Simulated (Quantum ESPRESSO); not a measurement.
# Bands of AgRhO₂ along high-symmetry lines

AgRhO₂ (space group R3̄m, No. 166); a = 3.118 Å and c = 18.999 Å. The bands below were computed with PBEsol in Quantum ESPRESSO (a plane-wave cutoff of 1088 eV). Dots are the computed points. Zero is the top of the valence band.

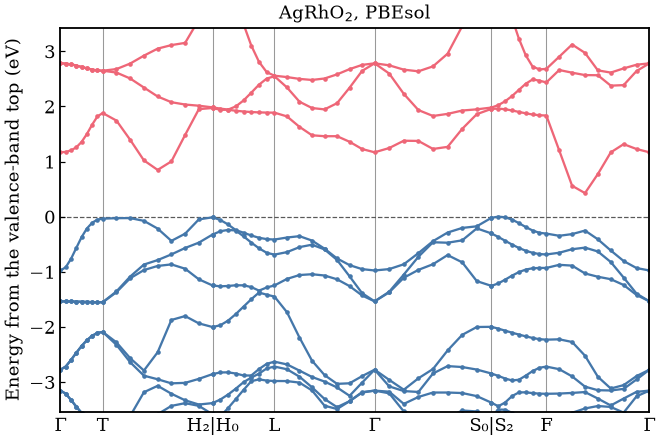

Along this path the valence-band top lies between S₂ and F (about 12 % of the way from S₂) and the conduction-band bottom between F and Γ (about 37 % of the way from F). The gap between them is 0.43 eV and indirect; the smallest vertical gap is 0.68 eV, between F and Γ (about 37 % of the way from F). Gaps from PBEsol tend to fall short of measured ones, often by a third or more. Spin–orbit coupling isn't included. Whether AgRhO₂ takes this structure at room conditions isn't tested here.

| point | highest filled (eV) | lowest empty (eV) | difference (eV) |
| --- | --- | --- | --- |
| Γ | −0.98 | 1.17 | 2.14 |
| T | −0.04 | 1.88 | 1.92 |
| H₂ | −0.01 | 1.97 | 1.98 |
| H₀ | −0.01 | 1.97 | 1.98 |
| L | −0.42 | 1.89 | 2.30 |
| S₀ | −0.02 | 1.96 | 1.98 |
| S₂ | −0.02 | 1.96 | 1.98 |
| F | −0.31 | 1.83 | 2.14 |

Measured cost of this study's runs, whether or not they are used above (Quantum ESPRESSO's pw.x, PBEsol, AgRhO2, 4 atoms, cutoff 80 Ry), all on 4 MPI ranks of Arm Neoverse V1, shared host:

| run | k-mesh | wall time |
| --- | --- | --- |
| SCF | 8×8×8 | 2.8 min |
| bands at fixed density | – | 28 s |

Each time is that of one step. Some steps read the files of earlier runs, which need not all be listed here.

[This study's Quantum ESPRESSO runs used version 7.5.]
